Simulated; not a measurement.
# Charge state −1 of H_i (bond centre, by O) in LiTaO3 (R3c), part 2 of 2

How does the lattice of LiTaO3 (R3c) respond to H_i (bond centre, by O) at charge −1, and which states lie at the filling edge? The model is a cell of 80 host atoms with 1 H put in.

Plane-wave PAW DFT, PBEsol; relaxation and single points of a defect supercell at fixed charge in a uniform background.

So far: Starting point; Relaxation, PBEsol.

## Step 2: Relaxation, PBEsol (continued)

Level of this step: plane-wave PAW DFT, PBEsol; relaxation of all atoms of a defect supercell at fixed charge in a uniform background.

Step by step:

```csv
step,energy less that of the first step (eV),largest force component (eV/Å)
1,0.0000,65.9782
2,-14.6054,14.9723
3,-17.8214,6.0413
4,-19.5054,1.9936
5,-19.9450,2.0321
6,-20.3782,2.0271
7,-20.7630,2.6703
8,-21.1550,1.9238
9,-21.4170,1.1081
10,-21.5278,1.0553
11,-21.6434,0.6072
12,-21.7386,0.3710
13,-21.8057,0.2243
14,-21.8212,0.2747
15,-21.8163,0.5056
16,-21.8270,0.0363
17,-21.8277,0.0579
18,-21.8281,0.0226
19,-21.8281,0.0257
20,-21.8282,0.0098
```

Relaxation step 15 was tried and not accepted.

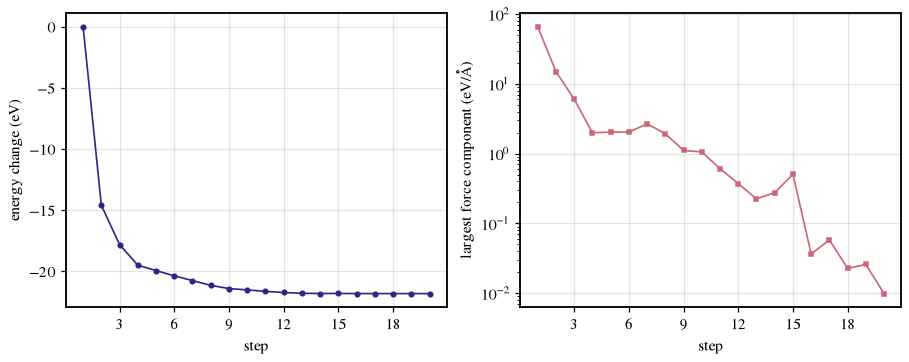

Energy and largest force along the relaxation.

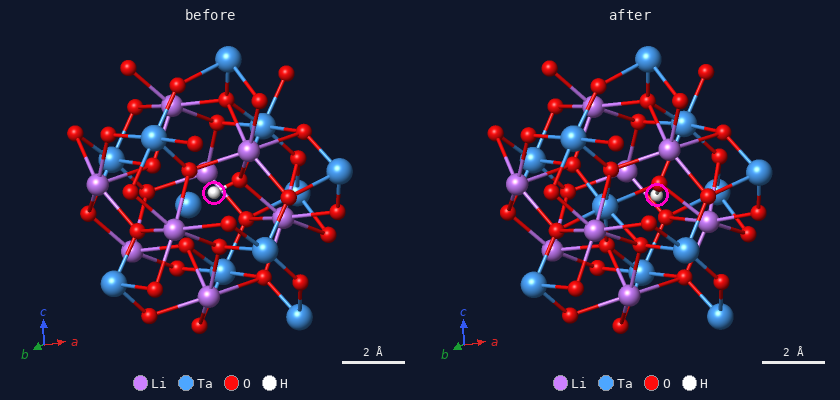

Before and after: the atoms that start within 5 Å of the centre. H81, which moves most, is ringed if it is among them.

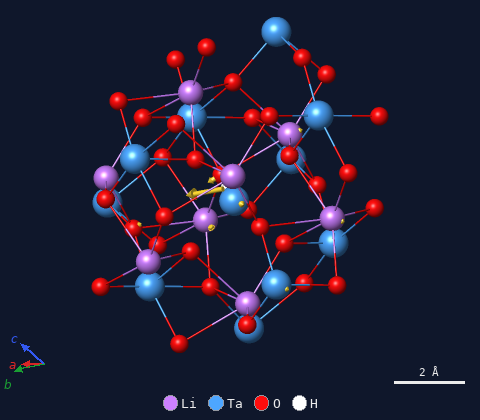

Displacements in the relaxation from the typed sites near the centre, scaled, the mean shift taken out; the longest in the cell stands for 1.65 Å. H lies hidden behind other atoms in this view.

The atoms that moved most (Å, from the sites as typed, ahead of the random displacement, the mean shift of all atoms taken out):

```csv
atom,dx,dy,dz,length
H81,0.342,0.604,1.499,1.652
O56,-0.114,0.172,0.232,0.311
Li42,0.128,0.157,-0.081,0.219
Ta3,-0.118,-0.010,-0.144,0.186
Li51,0.030,-0.063,-0.108,0.128
O70,-0.005,-0.076,-0.082,0.112
Ta24,-0.026,0.016,-0.103,0.108
Li2,0.003,0.012,-0.106,0.107
```

The largest force component ends at 0.0098 eV/Å, within the tolerance of 0.02 eV/Å. The energy fell by 21.83 eV, counted from the randomly displaced start.

Neighbours of H81 at the end:

```csv
atom,distance (Å)
O56,1.023
O70,1.614
Li42,1.961
O68,2.330
Li71,2.383
O55,2.493
Ta54,2.528
Ta3,2.533
O59,2.580
```

## Step 3: Single point on the relaxed structure

The relaxed structure is kept and the sampling changed to a 2×2×2 shifted mesh. This run also reports how far each state near the gap is spread, and the spin density at the nuclei.

The sampling is now a 2×2×2 shifted mesh.

qm1_M2.point/input.yaml

```yaml
crystal:
  checkpoint: "../qm1_M2.relax.run"
  host: checkpoint
total_charge: -1
basis:
  ecutwfc: 420
  xc_grid: 2
hamiltonian:
  xc: pbesol
kpoints:
  mp_grid: { grid: [2, 2, 2], shift: [0.5, 0.5, 0.5] }
magnetization:
  spin_polarized: true
  initial_magnetization: 2
  spin_locking: { lock_magnetization: hard }
scf:
  occupations: { method: fermi_dirac, width: 0.01 }
  max_iter: 80
output:
  forces: true
  eigenvalues: true
  charged_corrections:
    epsilon: [5.06, 5.06, 5.17]
    static_epsilon: [42.66, 42.66, 37.55]
    defect_position: [0.591548, 0.430982, 0.528446]
  eigenstates: { localisation: true }
  populations: true
  efg: {}
  band_densities: [{ bands: [v1, v1] }, { bands: [c1, c1] }]
  write_density: true
  write_potential: true
  volumetric_format: npy
  elf: true
checkpoint:
  read: "../qm1_M2.relax.run"
  write: "../qm1_M2.point.run"
  compress: false
  write_wavefunctions: false
  write_every: 100000
```

On the command line:

```sh
$ dft run input.yaml --threads 4 --pin off --max-ram 7536MiB --backend cpu --events-out ev --progress --plain --runs-dir out
```

Numbers of over 12 decimals in the logs are rounded to 6 here.

Output:

```text
[...]
crystal.checkpoint: the structure is that of <dir>, a `relax` run, at its step 20: its result, under pbesol at a charge of -1 e; 81 atoms read, 0 with a starting moment; crystal.structure_sha256 for this input is
Ta: output.efg is read without spin–orbit coupling, which moves field gradients at and beside such atoms by some per cent and up to a factor of two; PAW files take it under magnetization.noncollinear and magnetization.spin_orbit
[...]
Crystal: 81 atoms, lattice volume = 840.170 Å³
Basis set: ecut = 420 eV, 16399 PW (Γ), exchange–correlation on 150×150×150 points (8 copies of the dense FFT grid, shifted against one another)
Bands: 355, of which v1, the nominal top of the filled ones, is band 273 counted from 1 (272 counted from 0)
Symmetry: 1 space group operations
[...]
k-points: 4 of 8 (time reversal used)
[...]
Stability of the state it starts from, as read at its close in the collinear treatment: not read negative (Ritz values of 1 − χ₀K, real part plus size of imaginary part, from 1.2 to 1.8, by its mixing steps under no symmetry); [...]
Starting moments: Σ|m| = 2 μB on 81 of 81 sites; this step starts from the density that it was given
[...]
iter 1 solved again at ethr=5.57e-5 eV; its pass at ethr=3.10e-3 eV (dr2=3.04e-1 eV) is discarded
[...]
SCF iter  11: F=-187173.254437 eV  HF=-187173.254437 eV  |F-HF|=1.63e-9  |Δ(HF+E_count)|=   3.75e-9  Δρ=5.31e-7 (↑5.31e-7 ↓4.17e-7)  dr2=9.19e-9  dr2_m=2.93e-10  M=2.000 μB ∫|m|=2.271 μB  ethr=1.81e-11  ⟨swp⟩=7.5  Hψ=14232  notcnv=0
SCF 1 converged in 11 iterations: F = -187173.254437 eV  dr2 = 9.19e-9
[...]
SCF converged after 11 iterations
[...]
Magnetization: 2.0000 μB (274.0000 up, 272.0000 down)
Absolute magnetization: 2.2726 μB (∫|ρ↑−ρ↓|, with the PAW one-centre terms)
[...]
Per-site moments (μB) at R_I (Å): [(0.000109469, 0.834931), (0.000149547, 0.819260), (0.088154, 0.793793), [... 78 left out ...]
Free energy (F): -187173.254437 eV
[...]
Internal energy: -187173.250033 eV  (E = F + TS)
E sigma→0 (E₀):  -187173.252235 eV
Entropy (-TS):   -0.004404 eV (-0.054 meV/atom)
Fermi energy:    11.620060 (↑ 11.669929, ↓ 9.619625) eV
[...]
--- Forces (eV/Å), atoms counted from 1 ---
  atom   1  Li    -0.01855360     0.01489736     0.04669519
  atom   2  Li     0.04853089    -0.01695292    -0.03660781
  atom   3  Ta     0.04333591     0.07078326    -0.09167262
  [... 11 atoms left out ...]
  atom  15  O     -0.05334396     0.00466900     0.11536240
  [... 21 atoms left out ...]
  atom  37  O      0.05925131     0.14519061     0.01131741
  [... 4 atoms left out ...]
  atom  42  Li     0.02874494     0.05207499     0.02220373
  [... 6 atoms left out ...]
  atom  49  O     -0.08380154     0.01666816     0.04651377
  [... 1 atom left out ...]
  atom  51  Li     0.03095354    -0.04691508    -0.02008789
  [... 2 atoms left out ...]
  atom  54  Ta     0.09288839    -0.11927401    -0.11358625
  [... 1 atom left out ...]
  atom  56  O     -0.03149592    -0.04025273    -0.09142107
  [... 11 atoms left out ...]
  atom  68  O     -0.05698777    -0.10712251    -0.02340431
  [... 12 atoms left out ...]
  atom  81  H     -0.01959101     0.05255911     0.04864366
  max |Σ_I F_I| component: 1.38e-5 eV/Å
--- PAW observables at the nuclei: V_zz in 10²¹ V/m², potentials from the cell's mean, atoms counted from 1 ---
  [... 4 lines on atoms farther from the defect left out ...]
  atom   3  Ta V_zz =   +15.606276   η = 0.1428   by run symmetry: allowed
            electrostatic potential = -14487.522962 V   contact ρ = 8144222.577885 e/Å³   contact ρ_s (e/Å³): all electrons -0.817315, valence -0.735482
  [... 22 lines on atoms farther from the defect left out ...]
  atom  15  O  V_zz =    -1.965970   η = 0.9963   by run symmetry: allowed
[...]
atom  37  O  V_zz =    +1.565460   η = 0.9275   by run symmetry: allowed
[...]
atom  42  Li V_zz =    -0.137187   η = 0.5216   by run symmetry: allowed
[...]
atom  49  O  V_zz =    +1.182869   η = 0.4000   by run symmetry: allowed
[...]
atom  51  Li V_zz =    +0.151332   η = 0.0532   by run symmetry: allowed
[...]
atom  54  Ta V_zz =   +13.650234   η = 0.1781   by run symmetry: allowed
[...]
atom  56  O  V_zz =    +8.200049   η = 0.6254   by run symmetry: allowed
[...]
atom  68  O  V_zz =    +1.168794   η = 0.7881   by run symmetry: allowed
[...]
atom  81  H  V_zz =    +2.325406   η = 0.0107   by run symmetry: allowed
[...]
F Makov-Payne    = n/a  (the rows are of the electrons' constant alone; dft place-levels tells what screens the charge)
[...]
--- Band table (eV; the first three rows and the last of 8) ---
[...]
[... further k-points left out ...]
--- Löwdin populations: 81 sites ---
  site symbol       q [e]    m [muB]
     0     Li      2.2795     0.0003
     1     Li      2.2798     0.0002
     2     Ta     11.4238     0.2257
  [... 11 atoms left out ...]
    14      O      6.7454    -0.0061
  [... 21 atoms left out ...]
    36      O      6.7504    -0.0031
  [... 4 atoms left out ...]
    41     Li      2.2752     0.0002
  [... 6 atoms left out ...]
    48      O      6.7357    -0.0068
  [... 1 atom left out ...]
    50     Li      2.2810     0.0002
  [... 2 atoms left out ...]
    53     Ta     11.3973     0.1538
  [... 1 atom left out ...]
    55      O      6.7377    -0.0001
  [... 11 atoms left out ...]
    67      O      6.7551    -0.0036
  [... 12 atoms left out ...]
    80      H      0.6593     0.0003
  spilling = 0.005339 (of n_electrons = 546.000000)
--- Band densities, each state counted as filled ---
  window                                       electrons  max residual (eV)  cut levels
  bands: [v1, v1]                    1.000000 + 1.000000             9.9e-5           0
  bands: [c1, c1]                    1.000000 + 1.000000             9.9e-5           0
```

Wall time 5 min (4 threads of Arm Neoverse V1, shared host); peak memory 5.7 GiB.

Reading the cycles: dr2 is the Hartree energy of the density residual (eV), the measure of convergence; HF is the Harris–Foulkes estimate of the energy, which meets the free energy F at convergence.

Under PBEsol at a 2×2×2 shifted mesh the largest force component on this structure is 0.29 eV/Å, so it isn't at rest in these settings.

States next to the filling edge at the first k-point, on the run's own zero (eigenstates.tsv). The participation number counts the atoms that a state is spread over, of 81; bands count from 0.

```csv
spin,band,energy (eV),occupation,participation,largest share on,share
down,266,7.507,1.00,38.6,O80,0.05
down,267,7.538,1.00,39.1,O10,0.06
down,268,7.547,1.00,39.0,O6,0.06
down,269,7.560,1.00,34.9,O57,0.06
down,270,7.641,1.00,47.6,O55,0.03
down,271,7.671,1.00,48.2,O57,0.04
down,272,11.570,0.00,20.9,Ta3,0.10
down,273,11.610,0.00,21.1,Ta24,0.09
down,274,11.730,0.00,26.6,Ta33,0.07
down,275,11.749,0.00,27.4,Ta14,0.07
down,276,11.769,0.00,28.3,Ta23,0.07
up,270,7.643,1.00,47.6,O55,0.03
up,271,7.673,1.00,48.3,O57,0.04
up,272,11.405,1.00,20.5,Ta3,0.10
up,273,11.449,1.00,21.2,Ta3,0.10
up,274,11.615,1.00,23.4,Ta24,0.08
up,275,11.645,0.92,23.3,Ta14,0.08
up,276,11.700,0.05,25.8,Ta4,0.07
up,277,11.841,0.00,28.3,Ta4,0.06
up,278,12.070,0.00,36.3,Ta54,0.07
up,279,12.136,0.00,39.0,Ta43,0.05
up,280,12.142,0.00,37.8,Ta44,0.06
```

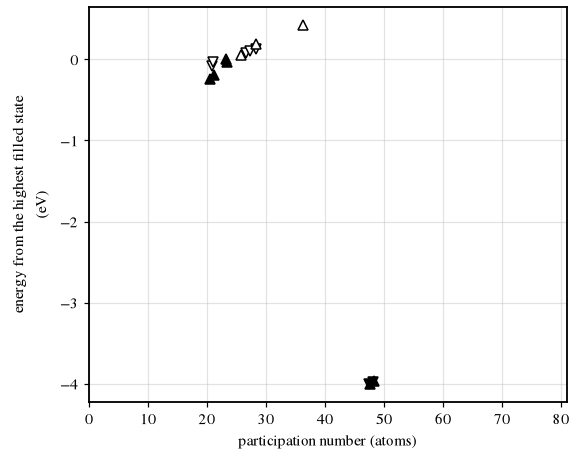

States next to the filling edge at the first k-point: energy against spread. Filled marks are occupied, open marks empty; triangles up and down are the spins.

Valence electrons by atom (Löwdin), nearest atoms first, with the excess over far atoms of the same element, which can also hold differences between inequivalent host sites (the log counts sites from 0):

```csv
atom,distance from the centre (Å),electrons,excess
O56,1.00,6.738,-0.004
Ta3,1.14,11.424,0.035
H81,1.65,0.659,-
O15,2.24,6.745,0.004
O49,2.25,6.736,-0.006
O68,2.25,6.755,0.014
O37,2.28,6.750,0.009
Li51,2.62,2.281,0.000
```

The largest moments in the atoms' spheres: Ta24 0.10, Ta3 0.09, Ta73 0.08, Ta14 0.06, Ta54 0.06, Ta33 0.06 μB.

Isotropic hyperfine couplings from the contact spin densities (Fermi contact term with core polarisation, no dipolar part), the largest:

```csv
atom,isotope,distance from the centre (Å),contact spin density (e/Å³),A (MHz)
Ta24,181Ta,4.75,-0.957,-38.4
Ta73,181Ta,6.59,-0.852,-34.2
Ta3,181Ta,1.14,-0.817,-32.8
Ta54,181Ta,2.91,-0.591,-23.7
Ta14,181Ta,4.11,-0.583,-23.4
Ta33,181Ta,4.73,-0.577,-23.2
Ta63,181Ta,4.32,-0.532,-21.4
Ta44,181Ta,3.68,-0.507,-20.4
Ta64,181Ta,3.66,-0.500,-20.1
Ta43,181Ta,4.67,-0.458,-18.4
```

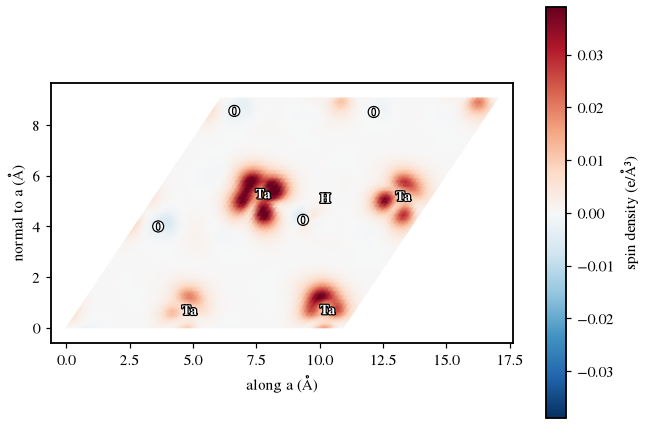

Spin density in the ab plane at fractional z = 0.528, through the centre, with atoms of Ta and O and H within 0.45 Å of it.

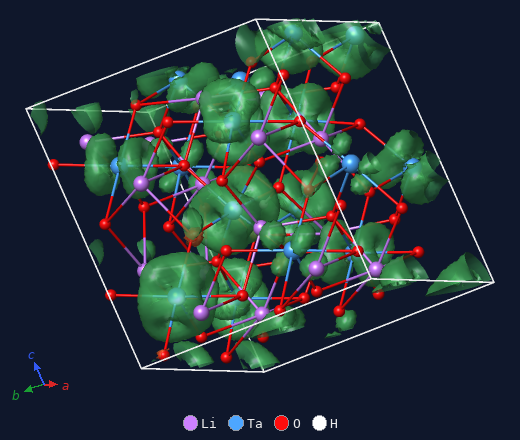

Surfaces of spin density = ±0.012 e/Å³, which hold about 50 % of the integral of its size. The two colours are the two signs.

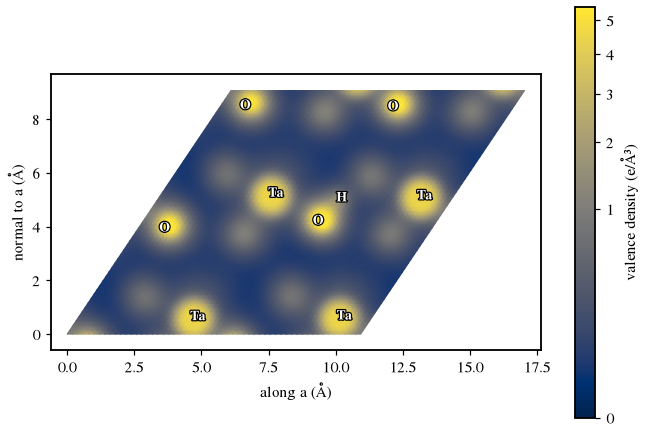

Valence density in the ab plane at fractional z = 0.528, through the centre, with atoms of Ta and O and H within 0.45 Å of it. It is the smooth field of the valence electrons, not physical close to the nuclei. The colour scale is stretched toward low values.

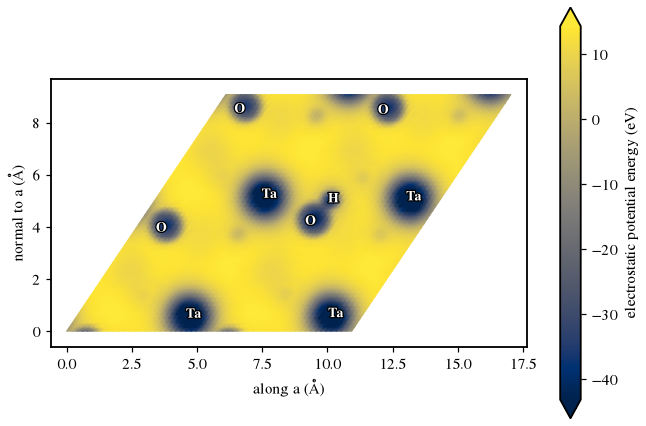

Electrostatic potential energy in the ab plane at fractional z = 0.528, through the centre, with atoms of Ta and O and H within 0.45 Å of it. With pseudopotentials it is smooth inside the atoms' cores, unlike the true potential.

From the caveats of place-levels on the PBEsol run of this state at a 2×2×2 shifted mesh, each cut to its opening words:

- charge −1 (2 μB): it parts from the run at its places by a charge that spreads by about 3.9 Å along one vector (1.5 Å or more is wide), by its potential at epsilon [5.06, 5.06, [...]
- charge −1 (2 μB): the host's ions (past the first shell or, of a walk that freed a part, those that it held) aren't shown at rest: they stand up to 0.223 Å off their sites, 0.90 [...]
- charge −1 (2 μB): its sublattices stand up to 0.0437 Å off the host's, which by the two runs' forces adds about -0.08 eV to its energy against the host's, and moves the band [...]
- charge −1 (2 μB): its displacements don't fall off away from the defect: farther atoms stand 0.038 Å off the host's places
- charge −1 (2 μB): its moments are held at its close (magnetization.spin_locking), by a field of 0.050 eV a Bohr magneton, and its energy and levels are of the state that this [...]

## Step 4: Results

```
charge                                                                 : −1
total moment                                                           : 2.00 μB, locked in the input
energy over the lowest state of this charge, uncorrected               : 0.12 eV
energy gained in the first finished relaxation of this state as set up : 21.83 eV, from the start as set up
largest displacement from the places given at the start                : 1.65 Å
neighbours of H81                                                      : O 1.02, O 1.61, Li 1.96, O 2.33, Li 2.38, O 2.49, Ta 2.53, Ta 2.53 Å
states at the filling edge                                             : filled in part
```

At charge −1 the cell relaxes by 21.83 eV from its start (a figure that depends in part on that start) in its first finished relaxation; after the last one (PBEsol) atoms stand up to 1.65 Å from the places given at the start. place-levels (PBEsol) holds charge −1 at 0 μB (lowest) and 2 μB (0.11 eV over the lowest), and puts (0/−1) at 3.85 eV (with band filling) above the valence top, with a gap of 3.85 eV. Another run of this charge, with another spin or start, lies 0.12 eV lower under PBEsol at a 2×2×2 shifted mesh, a margin that sampling or further relaxation can turn. The energy fell by 21.828 eV from the randomly displaced start; against the sites as typed, H81 ends farthest off, by 1.65 Å, once the mean shift is taken out. H81 ends 1.65 Å from where it was put, so the defect's name tells the start alone. Under PBEsol at a 2×2×2 shifted mesh, some levels at the filling edge are filled in part, under a smearing of 0.01 eV. Under PBEsol the spin or a carrier reads as spread out; as far as it is, those hyperfine couplings shrink as the cell grows and aren't those of a centre alone. Keep in mind: PBEsol makes the gap too small and tends to spread out bound carriers; spin–orbit coupling, which can matter with heavy atoms, is left out; force components of up to 0.29 eV/Å remain in a run at the final settings.

[Logs are printed without paths, hosts, clocks, repeated set-up lines and the standing remarks that a program may print on its own settings, such as how far it seeks lower states.]

[Hosts, paths, dates, database ids (printed as entryN), source tags and the programs' standing remarks are cut or masked in the printed files.]

[A defect's name tells the site on which it was built; relaxed atoms can leave that site.]

[For some hosts the program warned that the k-mesh of the response run may be too coarse for force constants and the static dielectric constant; such warnings are not shown here.]
